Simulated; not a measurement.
## Molecular dynamics of C3H3NSZn (part 1 of 2)

C3H3NSZn, computed with RKS PBE-d4/6-31G*.

The geometry comes from this level: PBE0-D4/def2-TZVP. Figures and captions count atoms from 1; the log counts them from 0 in places.

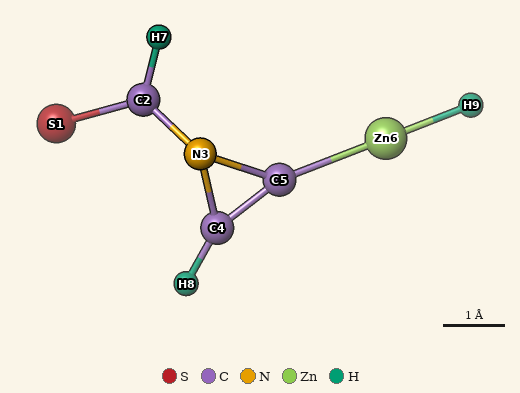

Fig. 1: The structure as given in the input (ball-and-stick view, seen on its broad side; atoms are numbered from 1 in the order of the input). Sticks mark near contacts.

**Key numbers**

| quantity | value |
| --- | --- |
| outcome | finished |
| mean temperature over the second half | 1129 K |
| trajectory | 30 steps, 15 fs |
| ensemble | nvt_langevin |
| temperature in the input | 1500 K |
| time step | 0.5 fs |
| potential energy (last step) | −63873.5097 eV |
| mean-field energy (last step) | −63873.2583 eV |
| dispersion energy (last step) | −0.2514 eV |
| SCF solution under orbital rotations (last step) | stable |
| largest force (length of the vector) (last step) | 2.012 eV/Å |
| dipole moment (last step) | 3.41 D |
| hardware | 4 threads of Arm Neoverse V1, 23 GiB of memory available, shared host |
| wall time | 48 s (CPU time 3 min) |
| peak memory | 0.16 GiB |

**Remarks**

So short a trajectory is not equilibrated. The logged temperature at the start can lie below the typed one, since it is counted over all degrees of freedom.

**The input**
```yaml
crystal:
  periodic: [false, false, false]
  atoms:
    - {symbol: S, position_ang: [1.079118, -2.440137, -1.301294]}
    - {symbol: C, position_ang: [1.228185, -1.158751, -0.306504]}
    - {symbol: N, position_ang: [0.697699, 0.069400, -0.533223]}
    - {symbol: C, position_ang: [-0.561957, 0.284287, -1.149428]}
    - {symbol: C, position_ang: [-0.558442, 0.710824, 0.073230]}
    - {symbol: Zn, position_ang: [-1.133390, 1.497391, 1.712989]}
    - {symbol: H, position_ang: [1.862884, -1.189750, 0.581404]}
    - {symbol: H, position_ang: [-1.022769, 0.103668, -2.104397]}
    - {symbol: H, position_ang: [-1.591339, 2.123078, 3.027223]}
basis:
  gaussian: {orbitals: "6-31G*"}
hamiltonian: {xc: {name: PBE}, dispersion: d4}
md: {timestep: 0.5 fs, n_steps: 30, ensemble: nvt_langevin, temperature: 1500, initial_velocities: maxwell_boltzmann, friction: 0.01, seed: 817}
```

Run as:
```bash
dft run in.yaml --threads 4 --pin off --events-out ev --progress --plain --max-ram 10444MiB
```

**The program's output**
```
Functional definition: PBE
  name "PBE"
  cite "Perdew, Burke & Ernzerhof, Phys. Rev. Lett. 77, 3865 (1996) doi:10.1103/PhysRevLett.77.3865"
  parent pbe
  parameter kappa = 0.804
  parameter beta = 0.06672455060314922
  exchange = pbe_x(kappa = kappa, mu = beta*pi^2/3)
  correlation = pbe_c(beta = beta)
1389 factors; their error is unknown
mean field evaluation 1: about -63860.4350 eV, gradient 8.8e1 eV
mean field evaluation 2: about -63719.5137 eV, gradient 2.3e2 eV
mean field evaluation 4: about -63870.8920 eV, gradient 3.4e1 eV
mean field evaluation 8: about -63873.7834 eV, gradient 1.1e0 eV
mean field evaluation 16: about -63873.7001 eV, gradient 6.0e-3 eV
mean field -63873.70010024 eV, -2347.3151835348 hartree, gradient 1.9e-5 eV, S^2 0.000000; 0 other end points of the search recorded, 0 dependent functions left out
the calculation of the forces begins
reference -63873.70014730 eV, -2347.3151852644 hartree; 37, 37 occupied and 84, 84 virtual orbitals, 1389 factors
md step     0: t =     0.00 fs  T =  1333.3 K  F+E_penalty+E_count = -63873.95101382 eV  E_kin = 1.551120 eV  (34 SCF iters)
these checks for a lower state are left out or cut short: starts, cluster_reference, orbital_swaps, neighbouring_geometries, increment
1389 factors; their error is unknown
mean field -63873.69106017 eV, -2347.3148513185 hartree, gradient 1.3e-5 eV, S^2 0.000000; 0 other end points of the search recorded, 0 dependent functions left out
the calculation of the forces begins
reference -63873.69110728 eV, -2347.3148530497 hartree; 37, 37 occupied and 84, 84 virtual orbitals, 1389 factors
md step     1: t =     0.50 fs  T =  1220.1 K  F+E_penalty+E_count = -63873.94241970 eV  E_kin = 1.419359 eV  (35 SCF iters, 3 dispersion substeps)
[... from here on the SCF iterations and repeated set-up lines of each step are left out, up to the last step ...]
md step     2: t =     1.00 fs  T =  1181.7 K  F+E_penalty+E_count = -63873.92320386 eV  E_kin = 1.374753 eV  (35 SCF iters, 3 dispersion substeps)
md step     3: t =     1.50 fs  T =  1110.2 K  F+E_penalty+E_count = -63873.89386953 eV  E_kin = 1.291594 eV  (35 SCF iters, 3 dispersion substeps)
md step     4: t =     2.00 fs  T =  1092.9 K  F+E_penalty+E_count = -63873.85565362 eV  E_kin = 1.271388 eV  (35 SCF iters, 3 dispersion substeps)
md step     5: t =     2.50 fs  T =  1152.6 K  F+E_penalty+E_count = -63873.80877226 eV  E_kin = 1.340825 eV  (35 SCF iters, 3 dispersion substeps)
md step     6: t =     3.00 fs  T =  1050.9 K  F+E_penalty+E_count = -63873.75528694 eV  E_kin = 1.222545 eV  (35 SCF iters, 3 dispersion substeps)
md step     7: t =     3.50 fs  T =  1017.6 K  F+E_penalty+E_count = -63873.69756577 eV  E_kin = 1.183814 eV  (35 SCF iters, 3 dispersion substeps)
md step     8: t =     4.00 fs  T =  1030.3 K  F+E_penalty+E_count = -63873.63354522 eV  E_kin = 1.198645 eV  (34 SCF iters, 3 dispersion substeps)
md step     9: t =     4.50 fs  T =   949.3 K  F+E_penalty+E_count = -63873.57272476 eV  E_kin = 1.104335 eV  (34 SCF iters, 3 dispersion substeps)
md step    10: t =     5.00 fs  T =   939.8 K  F+E_penalty+E_count = -63873.52084377 eV  E_kin = 1.093319 eV  (34 SCF iters, 3 dispersion substeps)
md step    11: t =     5.50 fs  T =  1001.8 K  F+E_penalty+E_count = -63873.47393194 eV  E_kin = 1.165425 eV  (35 SCF iters, 3 dispersion substeps)
md step    12: t =     6.00 fs  T =  1020.9 K  F+E_penalty+E_count = -63873.43435376 eV  E_kin = 1.187697 eV  (34 SCF iters, 3 dispersion substeps)
md step    13: t =     6.50 fs  T =   946.8 K  F+E_penalty+E_count = -63873.40412303 eV  E_kin = 1.101472 eV  (34 SCF iters, 3 dispersion substeps)
md step    14: t =     7.00 fs  T =   949.6 K  F+E_penalty+E_count = -63873.38464799 eV  E_kin = 1.104671 eV  (34 SCF iters, 3 dispersion substeps)
md step    15: t =     7.50 fs  T =   946.2 K  F+E_penalty+E_count = -63873.37698427 eV  E_kin = 1.100788 eV  (35 SCF iters, 3 dispersion substeps)
md step    16: t =     8.00 fs  T =   925.4 K  F+E_penalty+E_count = -63873.37987028 eV  E_kin = 1.076578 eV  (34 SCF iters, 3 dispersion substeps)
md step    17: t =     8.50 fs  T =  1016.8 K  F+E_penalty+E_count = -63873.39156474 eV  E_kin = 1.182833 eV  (35 SCF iters, 3 dispersion substeps)
md step    18: t =     9.00 fs  T =  1032.9 K  F+E_penalty+E_count = -63873.40913504 eV  E_kin = 1.201568 eV  (34 SCF iters, 3 dispersion substeps)
md step    19: t =     9.50 fs  T =  1077.9 K  F+E_penalty+E_count = -63873.43278102 eV  E_kin = 1.254007 eV  (57 SCF iters, 3 dispersion substeps)
md step    20: t =    10.00 fs  T =  1067.4 K  F+E_penalty+E_count = -63873.46256601 eV  E_kin = 1.241703 eV  (36 SCF iters, 3 dispersion substeps)
md step    21: t =    10.50 fs  T =  1145.2 K  F+E_penalty+E_count = -63873.49040946 eV  E_kin = 1.332272 eV  (36 SCF iters, 3 dispersion substeps)
md step    22: t =    11.00 fs  T =  1111.9 K  F+E_penalty+E_count = -63873.51282585 eV  E_kin = 1.293556 eV  (35 SCF iters, 3 dispersion substeps)
md step    23: t =    11.50 fs  T =  1171.5 K  F+E_penalty+E_count = -63873.52851688 eV  E_kin = 1.362861 eV  (35 SCF iters, 3 dispersion substeps)
md step    24: t =    12.00 fs  T =  1138.8 K  F+E_penalty+E_count = -63873.53744118 eV  E_kin = 1.324786 eV  (36 SCF iters, 3 dispersion substeps)
md step    25: t =    12.50 fs  T =  1233.8 K  F+E_penalty+E_count = -63873.54480179 eV  E_kin = 1.435285 eV  (34 SCF iters, 3 dispersion substeps)
md step    26: t =    13.00 fs  T =  1228.7 K  F+E_penalty+E_count = -63873.55028845 eV  E_kin = 1.429383 eV  (35 SCF iters, 3 dispersion substeps)
md step    27: t =    13.50 fs  T =  1281.0 K  F+E_penalty+E_count = -63873.55165023 eV  E_kin = 1.490218 eV  (35 SCF iters, 3 dispersion substeps)
md step    28: t =    14.00 fs  T =  1264.4 K  F+E_penalty+E_count = -63873.54752060 eV  E_kin = 1.470923 eV  (36 SCF iters, 3 dispersion substeps)
md step    29: t =    14.50 fs  T =  1245.9 K  F+E_penalty+E_count = -63873.53396504 eV  E_kin = 1.449378 eV  (35 SCF iters, 3 dispersion substeps)
these checks for a lower state are left out or cut short: starts, cluster_reference, orbital_swaps, neighbouring_geometries, increment
1389 factors; their error is unknown
mean field evaluation 256: about -63873.3433 eV, gradient 5.2e-3 eV
mean field -63873.25823225 eV, -2347.2989451858 hartree, gradient 1.1e-5 eV, S^2 0.000000; 0 other end points of the search recorded, 0 dependent functions left out
the calculation of the forces begins
reference -63873.25827947 eV, -2347.2989469212 hartree; 37, 37 occupied and 84, 84 virtual orbitals, 1389 factors
1389 factors; their error is unknown
mean field evaluation 288: about -63873.2582 eV, gradient 3.8e-5 eV
mean field -63873.25823225 eV, -2347.2989451858 hartree, gradient 1.0e-5 eV, S^2 0.000000; 1 other end points of the search recorded, 0 dependent functions left out
the calculation of the forces begins
reference -63873.25827947 eV, -2347.2989469212 hartree; 37, 37 occupied and 84, 84 virtual orbitals, 1389 factors
md step    30: t =    15.00 fs  T =  1174.5 K  F+E_penalty+E_count = -63873.50964661 eV  E_kin = 1.366310 eV  (56 SCF iters, 3 dispersion substeps)
```

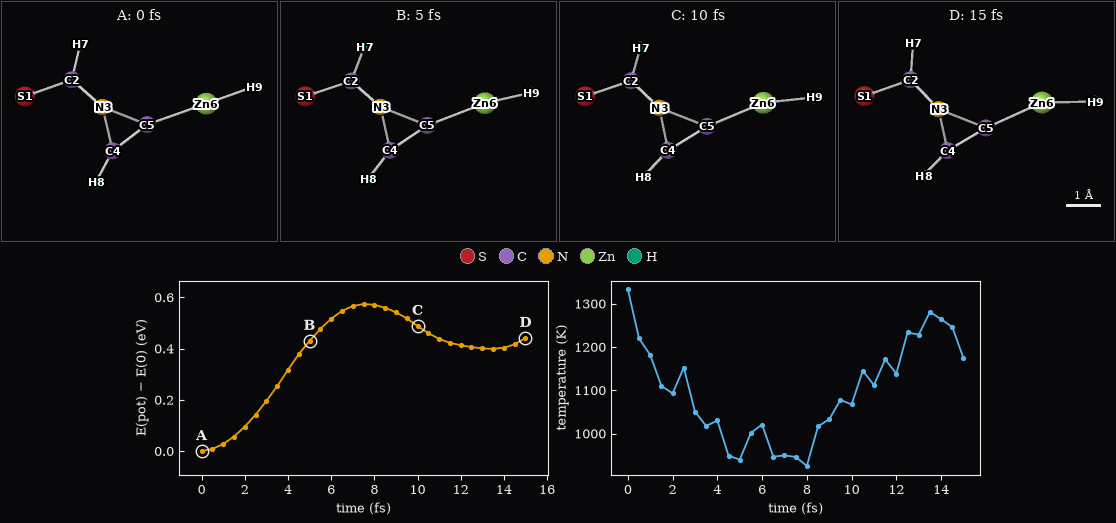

Fig. 2: Frames of the molecular dynamics (ball-and-stick, seen on its broad side) above the curves, on which the letters mark them. The trajectory kept here has 31 frames over 15 fs. The temperature starts at 1333 K, ranges from 925 to 1333 K and averages 1129 K over the second half. The potential energy ends 0.441 eV above its first value. After an unweighted best fit of the last frame on the first, the root-mean-square displacement is 0.21 Å.

```
Total energy: -63873.50969383 eV, -2347.3081862284 hartree
Atom 0 at     0.843023    -2.447712    -1.317378 Å, force    -0.200702     0.108741     0.094108 eV/Å
Atom 1 at     1.169227    -1.123139    -0.359644 Å, force     0.742855    -0.484007    -0.780689 eV/Å
Atom 2 at     0.746646     0.169042    -0.669462 Å, force     1.017272    -0.592037     1.631523 eV/Å
Atom 3 at    -0.527680     0.338395    -1.187427 Å, force    -0.825750     0.029597     0.433167 eV/Å
Atom 4 at    -0.583431     0.852800     0.042214 Å, force     0.353753    -0.162427    -0.684577 eV/Å
Atom 5 at    -1.029723     1.445434     1.779790 Å, force    -1.314275     0.588644     0.284437 eV/Å
Atom 6 at     1.962153    -1.286281     0.407256 Å, force    -0.464488     0.765411    -0.034344 eV/Å
Atom 7 at    -0.947779    -0.138861    -2.072904 Å, force    -0.434720     0.385011    -0.035127 eV/Å
Atom 8 at    -2.006330     2.101414     2.989903 Å, force     1.126055    -0.638934    -0.908498 eV/Å
Dipole moment:    -0.215550     0.533564     0.414856 e Å
```

**Trajectory as extended XYZ (Å, eV, eV/Å), 31 frames, from step=0 to step=30**
```
9
Properties=species:S:1:pos:R:3:forces:R:3 step=0 time_fs=0.0 energy=-63873.95101 temperature=1333.3
S     1.0791   -2.4401   -1.3013   -0.0788  -0.8746  -0.7025
C     1.2282   -1.1588   -0.3065    0.2437   0.1805   0.4535
N     0.6977    0.0694   -0.5332    0.3755   0.2611   0.0129
C    -0.5620    0.2843   -1.1494   -0.3458  -0.1710  -1.0668
C    -0.5584    0.7108    0.0732   -0.4396   0.9338   1.9624
Zn   -1.1334    1.4974    1.7130    0.1388  -0.2367  -0.5720
H     1.8629   -1.1898    0.5814    0.2316   0.0324   0.3202
H    -1.0228    0.1037   -2.1044   -0.1592  -0.0887  -0.3561
H    -1.5913    2.1231    3.0272    0.0338  -0.0368  -0.0516
9
Properties=species:S:1:pos:R:3:forces:R:3 step=1 time_fs=0.5 energy=-63873.94242 temperature=1220.1
S     1.0712   -2.4387   -1.3013   -0.0900  -1.0054  -0.7543
C     1.2211   -1.1590   -0.3110    0.4159   0.2390   0.5947
N     0.7015    0.0686   -0.5368    0.1396   0.4868  -0.0456
C    -0.5567    0.2841   -1.1516   -0.2897  -0.0802  -0.8374
C    -0.5593    0.7159    0.0725   -0.3832   0.8379   1.7246
Zn   -1.1299    1.4959    1.7156    0.1741  -0.3119  -0.7557
H     1.8574   -1.1642    0.5749    0.2923  -0.1311   0.3651
H    -1.0047    0.0905   -2.1075   -0.2396  -0.0832  -0.4263
H    -1.6020    2.1153    3.0096   -0.0194   0.0481   0.1349
9
Properties=species:S:1:pos:R:3:forces:R:3 step=2 time_fs=1.0 energy=-63873.92320 temperature=1181.7
S     1.0637   -2.4374   -1.3014   -0.0987  -1.1274  -0.7966
C     1.2144   -1.1595   -0.3150    0.5890   0.3063   0.7371
N     0.7052    0.0680   -0.5402   -0.0942   0.7026  -0.1075
C    -0.5517    0.2836   -1.1535   -0.2445   0.0303  -0.5760
C    -0.5600    0.7210    0.0728   -0.3241   0.7183   1.4256
Zn   -1.1265    1.4944    1.7182    0.2104  -0.3818  -0.9229
H     1.8523   -1.1374    0.5686    0.3493  -0.3037   0.4025
H    -0.9872    0.0782   -2.1108   -0.3105  -0.0767  -0.4788
H    -1.6140    2.1067    2.9930   -0.0767   0.1320   0.3167
9
Properties=species:S:1:pos:R:3:forces:R:3 step=3 time_fs=1.5 energy=-63873.89387 temperature=1110.2
S     1.0561   -2.4360   -1.3013   -0.1087  -1.2431  -0.8336
C     1.2078   -1.1595   -0.3189    0.7999   0.3579   0.9093
N     0.7085    0.0674   -0.5433   -0.3163   0.9227  -0.1692
C    -0.5468    0.2827   -1.1547   -0.2334   0.1385  -0.3589
C    -0.5607    0.7261    0.0738   -0.2684   0.5988   1.1227
Zn   -1.1232    1.4928    1.7206    0.2414  -0.4361  -1.0532
H     1.8499   -1.1099    0.5618    0.3785  -0.4778   0.4073
H    -0.9710    0.0653   -2.1137   -0.3632  -0.0642  -0.4948
H    -1.6255    2.0982    2.9794   -0.1297   0.2033   0.4703
9
Properties=species:S:1:pos:R:3:forces:R:3 step=4 time_fs=2.0 energy=-63873.85565 temperature=1092.9
S     1.0483   -2.4347   -1.3009   -0.1185  -1.3558  -0.8677
C     1.2019   -1.1595   -0.3224    1.0370   0.4082   1.1139
N     0.7120    0.0667   -0.5462   -0.5469   1.1507  -0.2334
C    -0.5422    0.2819   -1.1562   -0.2104   0.2423  -0.1195
C    -0.5618    0.7313    0.0746   -0.2081   0.4755   0.8136
Zn   -1.1201    1.4913    1.7228    0.2697  -0.4811  -1.1632
H     1.8502   -1.0827    0.5552    0.3750  -0.6525   0.3723
H    -0.9557    0.0501   -2.1155   -0.4181  -0.0531  -0.5215
H    -1.6361    2.0906    2.9675   -0.1798   0.2658   0.6055
9
Properties=species:S:1:pos:R:3:forces:R:3 step=5 time_fs=2.5 energy=-63873.80877 temperature=1152.6
S     1.0406   -2.4332   -1.3000   -0.1291  -1.4863  -0.9162
C     1.1965   -1.1596   -0.3260    1.3014   0.4910   1.3787
N     0.7154    0.0661   -0.5490   -0.7921   1.3835  -0.3045
C    -0.5380    0.2816   -1.1583   -0.1731   0.3546   0.1805
C    -0.5636    0.7368    0.0758   -0.1364   0.3271   0.4490
Zn   -1.1169    1.4897    1.7253    0.2897  -0.5115  -1.2433
H     1.8519   -1.0554    0.5497    0.3345  -0.8336   0.2890
H    -0.9417    0.0334   -2.1168   -0.4714  -0.0414  -0.5498
H    -1.6473    2.0837    2.9573   -0.2234   0.3165   0.7166
9
Properties=species:S:1:pos:R:3:forces:R:3 step=6 time_fs=3.0 energy=-63873.75529 temperature=1050.9
S     1.0331   -2.4315   -1.2992   -0.1430  -1.6224  -0.9705
C     1.1910   -1.1594   -0.3298    1.5892   0.5640   1.6534
N     0.7184    0.0654   -0.5521   -1.0341   1.6290  -0.3742
C    -0.5342    0.2818   -1.1602   -0.1796   0.4356   0.3812
C    -0.5654    0.7423    0.0773   -0.0668   0.1863   0.0998
Zn   -1.1135    1.4880    1.7280    0.3011  -0.5276  -1.2934
H     1.8557   -1.0287    0.5430    0.2753  -1.0117   0.1947
H    -0.9309    0.0164   -2.1190   -0.4839  -0.0070  -0.4907
H    -1.6589    2.0769    2.9493   -0.2582   0.3536   0.7997
9
Properties=species:S:1:pos:R:3:forces:R:3 step=7 time_fs=3.5 energy=-63873.69757 temperature=1017.6
S     1.0259   -2.4300   -1.2987   -0.1535  -1.7265  -1.0024
C     1.1863   -1.1586   -0.3333    1.8791   0.6129   1.9138
N     0.7220    0.0653   -0.5549   -1.2876   1.8705  -0.4551
C    -0.5312    0.2823   -1.1619   -0.2159   0.4683   0.4551
C    -0.5668    0.7474    0.0790    0.0009   0.0546  -0.2232
Zn   -1.1102    1.4862    1.7307    0.3169  -0.5451  -1.3449
H     1.8607   -1.0030    0.5371    0.2001  -1.1888   0.0855
H    -0.9238   -0.0011   -2.1230   -0.4428   0.0621  -0.3145
H    -1.6706    2.0697    2.9410   -0.2970   0.3920   0.8858
9
Properties=species:S:1:pos:R:3:forces:R:3 step=8 time_fs=4.0 energy=-63873.63354 temperature=1030.3
S     1.0185   -2.4286   -1.2982   -0.1639  -1.8211  -1.0312
C     1.1816   -1.1581   -0.3366    2.1626   0.6933   2.1842
N     0.7260    0.0663   -0.5575   -1.5306   2.0714  -0.5494
C    -0.5283    0.2830   -1.1642   -0.2745   0.4766   0.4701
C    -0.5680    0.7524    0.0802    0.0639  -0.0766  -0.5398
Zn   -1.1067    1.4843    1.7333    0.3354  -0.5630  -1.3970
H     1.8653   -0.9785    0.5329    0.1086  -1.3676  -0.0417
H    -0.9199   -0.0187   -2.1288   -0.3639   0.1574  -0.0655
H    -1.6818    2.0624    2.9327   -0.3377   0.4296   0.9703
```
